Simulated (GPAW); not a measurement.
# Collinear magnetic orders of ZnCr2S4 (Kalininite) with GPAW, part 2 of 2

Wanted: the moments of ZnCr2S4 (Kalininite) and the energy of each order that was tried.

GPAW 26.7.0; PBE with U = 3.5 eV on Cr d; plane waves with GPAW's PAW setups, scalar-relativistic.

So far. Step 2 (Order 1, typed as ferro ++++): After 26 cycles the largest moment stands at 3.03 μB. Step 3 (Start 2: antiferro ++--): It was cut off while still iterating. More time helps where the residual falls; where it has stalled, the mixing must change.

## Step 4: Order 3, typed as ferri +++-

Reversing part of the moments tests the sign of the couplings between them.

order3.py

```python
import json
import numpy as np
from ase import Atoms
from ase.parallel import paropen, parprint
from gpaw import GPAW

atoms = Atoms(['Zn', 'Zn', 'Cr', 'Cr', 'Cr', 'Cr', 'S', 'S', 'S', 'S', 'S', 'S', 'S', 'S'],
    cell=[[0.0, 4.993, 4.993],
         [4.993, 0.0, 4.993],
         [4.993, 4.993, 0.0]],
    scaled_positions=[[0.0, 0.0, 0.0],
         [0.25, 0.25, 0.25],
         [0.625, 0.625, 0.625],
         [0.125, 0.625, 0.625],
         [0.625, 0.625, 0.125],
         [0.625, 0.125, 0.625],
         [0.3842, 0.3842, 0.3842],
         [0.4026, 0.8658, 0.8658],
         [0.3842, 0.3842, 0.8474],
         [0.8658, 0.4026, 0.8658],
         [0.8474, 0.3842, 0.3842],
         [0.8658, 0.8658, 0.8658],
         [0.3842, 0.8474, 0.3842],
         [0.8658, 0.8658, 0.4026]],
    pbc=True,
    magmoms=[0.0, 0.0, 3.0, 3.0, 3.0, -3.0, 0.0, 0.0, 0.0, 0.0, 0.0, 0.0, 0.0, 0.0])
atoms.calc = GPAW(mode={'name': 'pw', 'ecut': 550},
    xc='PBE',
    kpts={'size': (4, 4, 4), 'gamma': True},
    occupations={'name': 'fermi-dirac', 'width': 0.1},
    convergence={'density': 1e-05, 'energy': 1e-05},
    maxiter=200,
    setups={'Cr': ':d,3.5'},
    txt='order3.txt')
e = atoms.get_potential_energy(force_consistent=True)
res = {'free_energy': e, 'energy_sigma0': atoms.get_potential_energy(), 'fermi_energy': atoms.calc.get_fermi_level()}
res['moments'] = atoms.get_magnetic_moments().tolist()
res['total'] = atoms.get_magnetic_moment()
parprint('site moments (muB):', np.round(res['moments'], 3))
parprint(f"total moment: {res['total']:.3f} muB")
parprint(f'free energy: {e:.6f} eV')
atoms.calc.write('order3.gpw')
with paropen('results.json', 'w') as f:
    json.dump(res, f)
```

Run with:

```
OMP_NUM_THREADS=1 mpirun -n 2 gpaw python order3.py > order3.log
```

The program printed:

```text
site moments (muB): [ 0.005  0.005  3.003  3.003  3.003 -2.951 -0.036 -0.036 -0.036 -0.097
 -0.036 -0.036 -0.097 -0.036]
total moment: 6.000 muB
free energy: -78.830613 eV

--- order3.txt ---
Input parameters:
  mode=PW(ecut=550),
  convergence={'density': 1e-05, 'energy': 1e-05},
  kpts=MonkhorstPack(size=(4, 4, 4), gamma=True),
  maxiter=200,
  occupations=Occupations(name='fermi-dirac', width=0.1),
[...]
|         55 |         8.318 |     0.000 |         9.812 |     0.000 |
|        ... |               |           |               |           |
|         65 |        10.260 |     0.000 |        10.797 |     0.000 |

Gap: 1.279 eV
Transition (v -> c):
  (s=0, k=0, n=50, [0.00, 0.00, 0.00]) -> (s=0, k=10, n=51, [0.50, 0.50, 0.00])
Direct/indirect transitions are different
Direct gap: 1.494 eV
Transition at: (s=0->1, k=0, n=50, [0.00, 0.00, 0.00])

[key lines of the parts left out:]
Free energy:     -78.830613
Converged in 22 steps
dipole moment: (-4.541810, -4.528166, -4.541810)  # |e|*Ang
Fermi level: 6.304
```

Wall time 11 min (2 MPI ranks of Arm Neoverse N1, shared host); peak memory 0.95 GiB.

Spin moment in the augmentation sphere by atom:

```csv
atom,spin moment in the augmentation sphere (μB)
Zn1,0.01
Zn2,0.01
Cr3,3.00
Cr4,3.00
Cr5,3.00
Cr6,-2.95
S7,-0.04
S8,-0.04
S9,-0.04
S10,-0.10
S11,-0.04
S12,-0.04
S13,-0.10
S14,-0.04
```

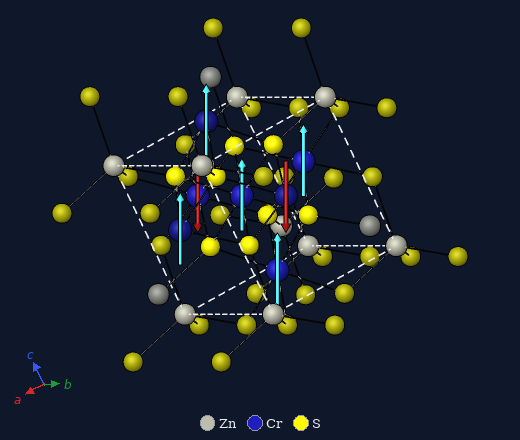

Spin moment in the augmentation sphere as arrows, the longest 3.00 μB. Up and down stand for the sign. Arrows give size and sign along the axis of quantisation, drawn up and down the page. The two directions have two colours. Some periodic images of atoms are drawn too.

Numbers from this step:

```
magnetization : 6.000 μB
final state   : ferrimagnetic
```

It lies 28.0 meV a seeded atom over the first start, and its largest moment is 3.00 μB against 3.03 μB.

## Step 5: Start 4: no spin polarisation

This run holds no moments, which gives a state to set the others against.

nospin.py is the script of step 4 with these lines changed:

```diff
@@ -24,4 +24,3 @@
          [0.8658, 0.8658, 0.4026]],
-    pbc=True,
-    magmoms=[0.0, 0.0, 3.0, 3.0, 3.0, -3.0, 0.0, 0.0, 0.0, 0.0, 0.0, 0.0, 0.0, 0.0])
+    pbc=True)
 atoms.calc = GPAW(mode={'name': 'pw', 'ecut': 550},
@@ -33,11 +32,7 @@
     setups={'Cr': ':d,3.5'},
-    txt='order3.txt')
+    txt='nospin.txt')
 e = atoms.get_potential_energy(force_consistent=True)
 res = {'free_energy': e, 'energy_sigma0': atoms.get_potential_energy(), 'fermi_energy': atoms.calc.get_fermi_level()}
-res['moments'] = atoms.get_magnetic_moments().tolist()
-res['total'] = atoms.get_magnetic_moment()
-parprint('site moments (muB):', np.round(res['moments'], 3))
-parprint(f"total moment: {res['total']:.3f} muB")
 parprint(f'free energy: {e:.6f} eV')
-atoms.calc.write('order3.gpw')
+atoms.calc.write('nospin.gpw')
 with paropen('results.json', 'w') as f:
```

Run with:

```
OMP_NUM_THREADS=1 mpirun -n 2 gpaw python nospin.py > nospin.log
```

The program printed:

```text
free energy: -66.051954 eV

--- nospin.txt ---
Input parameters:
  mode=PW(ecut=550),
  convergence={'density': 1e-05, 'energy': 1e-05},
  kpts=MonkhorstPack(size=(4, 4, 4), gamma=True),
  maxiter=200,
  occupations=Occupations(name='fermi-dirac', width=0.1),
  setups={'Cr': ':d,3.5'},
  xc=XC(name='PBE')

Diagonalizing LCAO Hamiltonian
Converting LCAO to pw mode

                                  S
[...]
|        ... |               |           |
|         40 |         4.423 |     2.000 |
|         41 |         4.423 |     2.000 |
|         42 |         4.423 |     2.000 |
|         43 |         5.163 |     2.000 |
[...]
|         53 |         7.157 |     0.001 |
|         54 |         8.775 |     0.000 |
|         55 |         8.793 |     0.000 |
|        ... |               |           |
|         61 |         9.541 |     0.000 |

No gap
No difference between direct/indirect transitions


[key lines of the parts left out:]
Free energy:     -66.051954
Converged in 37 steps
dipole moment: (-4.613229, -4.613229, -4.613229)  # |e|*Ang
Fermi level: 6.331
```

Wall time 4.9 min (2 MPI ranks); peak memory 0.7 GiB; 9.9 min of CPU time.

Numbers from this step:

* final state: non-magnetic (no spin polarisation)

It lies 3223 meV a seeded atom over the first start.

## Step 6: Energies of the orders

These are free energies at a smearing of 0.1 eV, so its entropy term is in the differences. They are divided by the number of seeded atoms, so that cells of unlike size compare.

Orders:

```csv
start,final state,typed order kept,energy over the lowest (meV a seeded atom),largest site moment (μB),net moment (μB a primitive cell),mesh matched,CPU time (s)
ferro ++++,ferromagnetic,yes,0,3.029,12,yes,960.3
ferri +++-,ferrimagnetic,yes,27.95,3.003,6,yes,1312
no spin polarisation,non-magnetic,-,3223,0,0,yes,591.6
```

## Step 7: What came out

| Quantity | Value |
| --- | --- |
| lowest state found | ferromagnetic (typed ferro ++++) |
| largest site moment | 3.03 μB |
| next state | ferrimagnetic, 28.0 meV a seeded atom higher |
| run without spin seeds, over the lowest | 3223 meV a seeded atom |

**Reading.** The lowest state found is ferromagnetic, reached from the start ferro ++++, with moments up to 3.03 μB. The next state costs 28 meV a seeded atom. 1 start gave no converged result and is missing from the ranking; where cut off, the energy had nearly settled, +37.2 meV a seeded atom from the lowest. Under a U a spinless open shell is left with part-filled orbitals, which the U penalises, so its energy is no clean measure of what the moments gain. Only 4 starts are shown; other collinear patterns, canted and longer-period orders are not.

[Logs and program files are shortened in this print: banners, set-up blocks, solver, clock and traceback lines can be left out without a mark of their own.]

[Logs are printed without paths, hosts, clocks, repeated set-up lines and the standing remarks that a program may print on its own settings, such as how far it seeks lower states.]

[Hosts, paths, dates, database ids (printed as entryN), source tags and the programs' standing remarks are cut or masked in the printed files.]

[Where a cell is said to come from a database of computed structures, the database is the Materials Project.]
